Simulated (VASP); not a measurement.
# ScSi2: cell size against the level of theory

Which functional gives the lattice of ScSi2 as experiment finds it, and is a dearer one worth its cost? The levels: PBE, LDA, r2SCAN and PBE + D3(BJ). The start is a cell from a database of measured crystal structures.

Calculated with VASP 6.6.1; PBE; plane waves and PAW (Sc_sv, Si), in the first sound run; inputs show where later runs differ.

## Step 1: Set-up

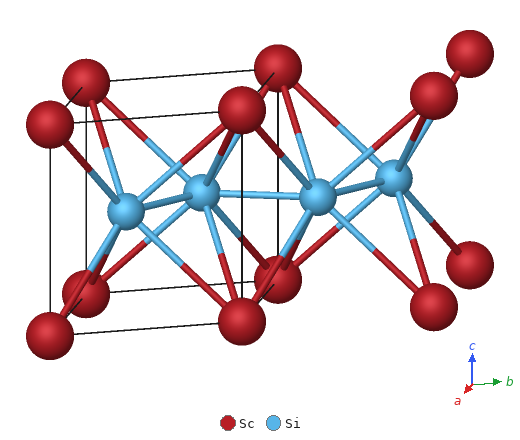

Start, viewed slightly off an axis; scandium red, silicon blue. 1×2×1 cells are drawn. Some periodic images of atoms are drawn too.

Coordinates:

```xyz
3
Lattice="3.6620 0.0000 0.0000 -1.8310 3.1714 0.0000 0.0000 0.0000 3.8790" Properties=species:S:1:pos:R:3 pbc="T T T"
Sc    0.0000    0.0000    0.0000
Si    0.0000    2.1143    1.9395
Si    1.8310    1.0571    1.9395
```

## Step 2: Relaxation with PBE

Properties are meant for the cell that this level of theory prefers, so cell and atoms are relaxed first (ISIF = 3) until forces and stress are small; EDIFFG sets the threshold. PBE, the usual starting point, adds the gradient of the density.

INCAR

```
SYSTEM = ScSi2
PREC = Accurate
ENCUT = 520
EDIFF = 1E-06
NELM = 100
ISMEAR = -1
SIGMA = 0.05
LREAL = .FALSE.
ALGO = Normal
GGA = PE
NBANDS = 15
LASPH = .TRUE.
LORBIT = 11
LWAVE = .FALSE.
LCHARG = .FALSE.
KPAR = 2
IBRION = 2
NSW = 60
ISIF = 3
EDIFFG = -0.01
```

POSCAR

```
ScSi2
1.0
    3.6620000000      0.0000000000      0.0000000000
   -1.8310000000      3.1713850287      0.0000000000
    0.0000000000      0.0000000000      3.8790000000
Sc Si
1 2
Direct
    0.0000000000      0.0000000000      0.0000000000
    0.3333333333      0.6666666667      0.5000000000
    0.6666666667      0.3333333333      0.5000000000
```

KPOINTS

```
Automatic mesh
0
Gamma
6 6 5
0 0 0
```

PAW data sets: Sc_sv and Si (PBE family, release 64).

On the command line:

```sh
$ mpirun -np 2 vasp_std
```

What it wrote:

```text
[banner, memory and clock lines left out]
running    2 mpi-ranks, on    1 nodes
 distrk:  each k-point on    1 cores,    2 groups
 distr:  one band on    1 cores,    1 groups

 POSCAR found type information on POSCAR ScSi
 POSCAR found :  2 types and       3 ions
 LDA part: xc-table for (Slater+PW92), standard interpolation
 POSCAR, INCAR and KPOINTS ok, starting setup
 FFT: planning ... GRIDC
 FFT: planning ... GRID_SOFT
 FFT: planning ... GRID
 WAVECAR not read
 entering main loop
       N       E                     dE             d eps       ncg     rms          rms(c)
DAV:   1     0.125356500902E+03    0.12536E+03   -0.84949E+03   630   0.122E+03
DAV:   2    -0.125885644978E+02   -0.13795E+03   -0.13477E+03   638   0.351E+02
DAV:   3    -0.194754255637E+02   -0.68869E+01   -0.67213E+01   998   0.714E+01
DAV:   4    -0.196258675226E+02   -0.15044E+00   -0.15031E+00   805   0.108E+01
DAV:   5    -0.196302479661E+02   -0.43804E-02   -0.43800E-02   915   0.185E+00    0.112E+01
DAV:   6    -0.174208087090E+02    0.22094E+01   -0.88279E+00  1055   0.287E+01    0.482E+00
DAV:   7    -0.174084140366E+02    0.12395E-01   -0.33509E-01   762   0.412E+00    0.282E+00
DAV:   8    -0.173958972875E+02    0.12517E-01   -0.49463E-02   947   0.275E+00    0.472E-01
DAV:   9    -0.173942270154E+02    0.16703E-02   -0.19041E-02  1000   0.158E+00    0.184E-01
DAV:  10    -0.173942762746E+02   -0.49259E-04   -0.55114E-03   995   0.744E-01    0.125E-01
DAV:  11    -0.173939967131E+02    0.27956E-03   -0.15211E-03   985   0.423E-01    0.137E-02
DAV:  12    -0.173939990624E+02   -0.23493E-05   -0.27179E-05   714   0.391E-02    0.152E-02
DAV:  13    -0.173939987036E+02    0.35878E-06   -0.14158E-06   581   0.169E-02
   1 F= -.17393999E+02 E0= -.17386594E+02  d E =-.173940E+02
 curvature:   0.00 expect dE= 0.000E+00 dE for cont linesearch  0.000E+00
 trial: gam= 0.00000 g(F)=  0.544E-47 g(S)=  0.339E+01 ort = 0.000E+00 (trialstep = 0.100E+01)
 search vector abs. value=  0.339E+01
 bond charge predicted
       N       E                     dE             d eps       ncg     rms          rms(c)
DAV:   1    -0.412162266407E+02   -0.23822E+02   -0.48976E+02   904   0.291E+02    0.570E+01
DAV:   2    -0.404300196366E+02    0.78621E+00   -0.93131E+02  1208   0.348E+02    0.232E+01
DAV:   3    -0.265273582593E+02    0.13903E+02   -0.30855E+01   976   0.662E+01    0.150E+01
DAV:   4    -0.176142517279E+02    0.89131E+01   -0.30897E+01  1077   0.452E+01    0.705E+00
DAV:   5    -0.179032357670E+02   -0.28898E+00   -0.26349E+00   916   0.153E+01    0.480E+00
DAV:   6    -0.178176776128E+02    0.85558E-01   -0.13595E-01   960   0.309E+00    0.238E+00
DAV:   7    -0.177805618861E+02    0.37116E-01   -0.12134E+00  1048   0.871E+00    0.133E+00
DAV:   8    -0.177670873545E+02    0.13475E-01   -0.25121E-02   953   0.138E+00    0.106E+00
DAV:   9    -0.177516667123E+02    0.15421E-01   -0.20780E-02  1073   0.121E+00    0.685E-01
DAV:  10    -0.177415225180E+02    0.10144E-01   -0.10526E-01  1055   0.286E+00    0.189E-01
DAV:  11    -0.177408091988E+02    0.71332E-03   -0.29650E-03  1030   0.472E-01    0.107E-01
DAV:  12    -0.177406173342E+02    0.19186E-03   -0.96276E-04  1081   0.251E-01    0.325E-02
DAV:  13    -0.177406205616E+02   -0.32274E-05   -0.18328E-04  1080   0.115E-01    0.167E-02
DAV:  14    -0.177406122458E+02    0.83158E-05   -0.53817E-05  1099   0.584E-02    0.688E-03
DAV:  15    -0.177406126715E+02   -0.42569E-06   -0.99761E-07   500   0.551E-03
   2 F= -.17740613E+02 E0= -.17728128E+02  d E =-.346614E+00
[... from here on, the cycles between the ionic steps are left out ...]
   3 F= -.18136622E+02 E0= -.18127504E+02  d E =-.742623E+00
   4 F= -.18136863E+02 E0= -.18127836E+02  d E =-.742864E+00
   5 F= -.18175178E+02 E0= -.18165018E+02  d E =-.383147E-01
   6 F= -.18194296E+02 E0= -.18183311E+02  d E =-.574330E-01
   7 F= -.18153544E+02 E0= -.18148490E+02  d E =-.166810E-01
   8 F= -.18197006E+02 E0= -.18186839E+02  d E =-.601433E-01
   9 F= -.18197813E+02 E0= -.18189520E+02  d E =-.609494E-01
  10 F= -.18198089E+02 E0= -.18189097E+02  d E =-.612261E-01
  11 F= -.18201758E+02 E0= -.18194561E+02  d E =-.366923E-02
  12 F= -.18203027E+02 E0= -.18195262E+02  d E =-.493804E-02
  13 F= -.18203026E+02 E0= -.18195285E+02  d E =-.493696E-02
 curvature:  -0.50 expect dE=-0.971E-05 dE for cont linesearch -0.916E-06
 ZBRENT: accuracy reached
 trial: gam=-0.00582 g(F)=  0.737E-47 g(S)=  0.193E-04 ort =-0.172E-03 (trialstep = 0.113E+01)
 search vector abs. value=  0.219E-04
 bond charge predicted
       N       E                     dE             d eps       ncg     rms          rms(c)
DAV:   1    -0.182030955105E+02   -0.69010E-04   -0.27776E-03   807   0.911E-01    0.547E-02
DAV:   2    -0.182030534878E+02    0.42023E-04   -0.18754E-04   968   0.182E-01    0.203E-02
DAV:   3    -0.182030433976E+02    0.10090E-04   -0.13480E-05   875   0.312E-02    0.105E-02
DAV:   4    -0.182030404413E+02    0.29563E-05   -0.70105E-06   977   0.322E-02    0.389E-03
DAV:   5    -0.182030398566E+02    0.58475E-06   -0.22404E-07   378   0.421E-03
  14 F= -.18203040E+02 E0= -.18195225E+02  d E =-.136974E-04
 trial-energy change:   -0.000014  1 .order   -0.000014   -0.000023   -0.000005
 step:   1.4667(harm=  1.4667)  dis= 0.00000  next Energy=   -18.203041 (dE=-0.149E-04)
 reached required accuracy - stopping structural energy minimisation
```

The job ended after 2 min (2 MPI ranks of Intel Xeon Platinum 8375C at 2.90GHz (Ice Lake), shared host; peak memory 0.3 GiB; 4 min of CPU time).

The logs omit lines about the potential files and the build; timing stands in the text.

OUTCAR, selected parts (step 2):

```text
ion  position               nearest neighbor table
   1  0.000  0.000  0.000-   2 2.87   3 2.87   2 2.87   3 2.87   3 2.87   3 2.87   2 2.87   2 2.87
                             3 2.87   3 2.87   2 2.87   2 2.87
   2  0.333  0.667  0.500-   3 2.11   3 2.11   3 2.11   1 2.87   1 2.87   1 2.87   1 2.87   1 2.87
                             1 2.87
   3  0.667  0.333  0.500-   2 2.11   2 2.11   2 2.11   1 2.87   1 2.87   1 2.87   1 2.87   1 2.87
                             1 2.87

  LATTYP: Found a hexagonal cell.
 ALAT       =     3.6620000000
 C/A-ratio  =     1.0592572365

 Subroutine GETGRP returns: Found 24 space group operations
 (whereof 24 operations were pure point group operations)

The static configuration has the point symmetry D_6h.

 Found     21 irreducible k-points:

   k-points           NKPTS =     21   k-points in BZ     NKDIM =     21   number of bands    NBANDS=     15

   dimension x,y,z NGX =    28 NGY =   28 NGZ =   30
   dimension x,y,z NGXF=    56 NGYF=   56 NGZF=   60

   ENCUT  =  520.0 eV  38.22 Ry    6.18 a.u.   6.81  6.81  7.21*2*pi/ulx,y,z

   NELECT =      19.0000    total number of electrons

 k-points in reciprocal lattice and weights: Automatic mesh
   0.00000000  0.00000000  0.00000000       0.006
   0.16666667 -0.00000000  0.00000000       0.033
   0.33333333 -0.00000000  0.00000000       0.033
   0.50000000 -0.00000000  0.00000000       0.017
   0.16666667  0.16666667  0.00000000       0.033
   0.33333333  0.16666667  0.00000000       0.067
   0.33333333  0.33333333  0.00000000       0.011
   0.00000000  0.00000000  0.20000000       0.011
   0.16666667 -0.00000000  0.20000000       0.067
[...]
0.33333333  0.16666667  0.40000000       0.133
   0.33333333  0.33333333  0.40000000       0.022

 average (electrostatic) potential at core
       1 -43.3309       2 -81.9575       3 -81.9575

 E-fermi :   7.9966

 k-point     1 :       0.0000    0.0000    0.0000
  band No.  band energies     occupation
    ...
      6       4.2311      2.00000
      7       4.2311      2.00000
      8       6.3903      2.00000
      9       6.6302      2.00000
     10       6.7856      2.00000
     11       8.5219      0.00005
     12       8.5219      0.00005
     13       9.6687      0.00000
     14       9.6687      0.00000
     15      10.9813      0.00000

 k-point     2 :       0.1667   -0.0000    0.0000
  band No.  band energies     occupation
    ...
      6       2.5252      2.00000
      7       4.0375      2.00000
      8       6.3517      2.00000
      9       6.3901      2.00000
     10       7.9440      1.48280
     11       8.8145      0.00000
     12       9.0749      0.00000
     13       9.5338      0.00000
     14       9.9201      0.00000
     15      11.0905      0.00000

 k-point     3 :       0.3333   -0.0000    0.0000
  band No.  band energies     occupation
    ...
      5      -3.4233      2.00000
      6       0.2950      2.00000
      7       3.7156      2.00000
      8       5.5034      2.00000
      9       6.3365      2.00000
     10       8.9212      0.00000
     11       9.2893      0.00000
     12       9.3284      0.00000
     13       9.9762      0.00000
     14      10.7870      0.00000
    ...

  Total       -0.0034982     -0.0034982      0.0074648      0.0000000      0.0000000     -0.0000000
  in kB       -0.1108145     -0.1108145      0.2364704      0.0000000      0.0000000     -0.0000000
  external PRESSURE =       0.0049471 kB  Pullay stress =       0.0000000 kB

  energy-cutoff  :      520.00
  volume of cell :       50.58
      direct lattice vectors                 reciprocal lattice vectors
     4.031924602 -0.000000000 -0.000000000     0.248020511  0.143194709 -0.000000000
    -2.015962301  3.491749132 -0.000000000    -0.000000000  0.286389418 -0.000000000
     0.000000000  0.000000000  3.592511765     0.000000000  0.000000000  0.278356778

 POSITION                                       TOTAL-FORCE (eV/Angst)
 -----------------------------------------------------------------------------------
     -0.00000      0.00000     -0.00000         0.000000      0.000000      0.000000
     -0.00000      2.32783      1.79626        -0.000000     -0.000000      0.000000
      2.01596      1.16392      1.79626         0.000000      0.000000     -0.000000
 -----------------------------------------------------------------------------------
    total drift:                               -0.000000      0.000000      0.000000

  FREE ENERGIE OF THE ION-ELECTRON SYSTEM (eV)
  ---------------------------------------------------
  free  energy   TOTEN  =       -18.2030398566 eV

  energy  without entropy=      -18.1874102457  energy(sigma->0) =      -18.19522505

 reached required accuracy - stopping structural energy minimisation

 total charge
# of ion       s       p       d       tot
------------------------------------------
    1        2.155   6.106   1.179   9.441
    2        0.756   0.916   0.000   1.672
    3        0.756   0.916   0.000   1.672
--------------------------------------------------
tot          3.667   7.938   1.179  12.784

[... 3 further parts left out ...]
```

CONTCAR:

```
ScSi2
   1.00000000000000
     4.0319246022542190   -0.0000000000000000   -0.0000000000000000
    -2.0159623011271095    3.4917491317498142   -0.0000000000000000
     0.0000000000000000    0.0000000000000000    3.5925117648078664
  Sc              Si
     1     2
Direct
     0.0000000000000000    0.0000000000000000    0.0000000000000000
     0.3333333332999970    0.6666666667000030    0.5000000000000000
     0.6666666667000030    0.3333333332999970    0.5000000000000000
```

This run has no spin polarisation. Its electron count is odd, so without a moment it is a metal by construction. The k-mesh is coarse for a metal. After so large a change of volume the plane waves of the start cell no longer fit, so the final stress carries a basis-set error. The run keeps the 24 symmetry operations of its start, so it cannot find a distortion of lower symmetry.

Relaxation path:

```csv
step,energy less that of the first step (eV),largest force (eV/Å),pressure (GPa),volume (Å³)
1,0.0000,0.0000,24.75,45.05
2,-0.3466,0.0000,-11.62,61.49
3,-0.7426,0.0000,-2.14,53.17
4,-0.7429,0.0000,-1.79,53.00
5,-0.7812,0.0000,-0.95,51.88
6,-0.8003,0.0000,0.36,50.64
7,-0.7595,0.0000,4.43,48.10
8,-0.8030,0.0000,0.92,50.26
9,-0.8038,0.0000,1.70,49.73
10,-0.8041,0.0000,1.40,49.93
11,-0.8078,0.0000,-0.54,50.84
12,-0.8090,0.0000,0.06,50.53
13,-0.8090,0.0000,0.04,50.55
14,-0.8090,0.0000,0.00,50.58
```

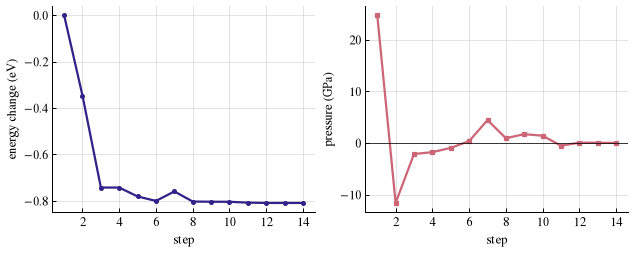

Energy and pressure along the relaxation.

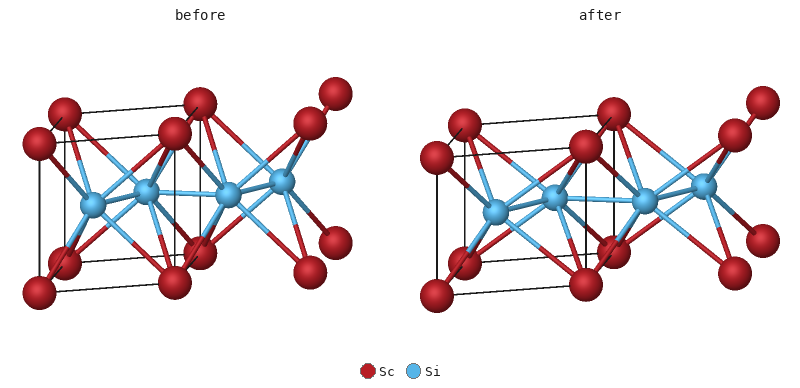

The structure before and after the relaxation, drawn at the same scale.

| conventional cell, symmetrised | before | after | change |
| --- | --- | --- | --- |
| a (Å) | 3.662 | 4.032 | +10.1 % |
| b (Å) | 3.662 | 4.032 | +10.1 % |
| c (Å) | 3.879 | 3.593 | -7.4 % |
| volume (Å³/atom) | 15.02 | 16.86 | +12.3 % |

Final coordinates:

```xyz
3
Lattice="4.0319 0.0000 0.0000 -2.0160 3.4917 0.0000 0.0000 0.0000 3.5925" Properties=species:S:1:pos:R:3 pbc="T T T"
Sc    0.0000    0.0000    0.0000
Si    0.0000    2.3278    1.7963
Si    2.0160    1.1639    1.7963
```

Numbers from this step:

| Quantity | Value |
| --- | --- |
| electrons | 19 |
| bands | 15 |
| irreducible k-points | 21 |
| symmetry operations | 24 |
| free energy (TOTEN) | -18.20 eV |
| energy at zero smearing | -18.20 eV |
| Fermi energy | 7.997 eV |
| pressure | 4.95e-4 GPa |
| metallic | yes |
| SCF cycles over all ionic steps | 106 |

It ends with forces that vanish by symmetry and a pressure of 0.00 GPa. The volume lies +12.3 % from that of the database's start. That is far more than a functional's usual error. The conventional cell has a = 4.032 and c = 3.593 Å.

(Part 1 of 3 ends here.)

[Lines on the potential files, build, host, timing and source positions are cut from VASP's logs without a mark.]

[Logs are printed without paths, hosts, clocks, repeated set-up lines and the standing remarks that a program may print on its own settings, such as how far it seeks lower states.]

[Hosts, paths, dates, database ids (printed as entryN), source tags and the programs' standing remarks are cut or masked in the printed files.]

[A measured line is paired with the nearest computed mode of its activity, which favours agreement.]

[In band tables of VASP the shares of atoms and orbitals are scaled to a sum of 1 inside the atoms' spheres.]
